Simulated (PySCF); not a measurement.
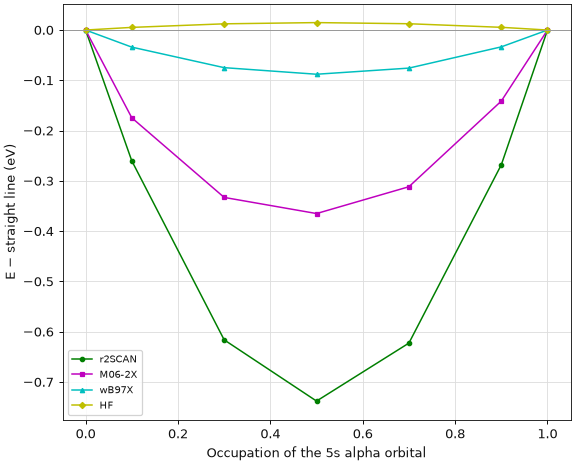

One 5s alpha orbital of neutral silver ([Kr] 4d¹⁰ 5s) is emptied in steps. The plot gives the energy less the straight line between the integer ends. PySCF, jorge-DZP-DKH, spin-free X2C-1e, unrestricted single determinants, no spin-orbit coupling.

**What do the curves say about each method?**

r2SCAN: convex (delocalisation error), largest departure −0.74 eV, removal energy 7.586 eV; M06-2X: convex (delocalisation error), largest departure −0.36 eV, removal energy 7.435 eV; wB97X: convex (delocalisation error), largest departure −0.088 eV, removal energy 7.224 eV; HF: nearly straight, largest departure 0.015 eV, removal energy 6.535 eV. The measured removal energy is 7.576 eV. The exact energy is a straight line between whole electron numbers.
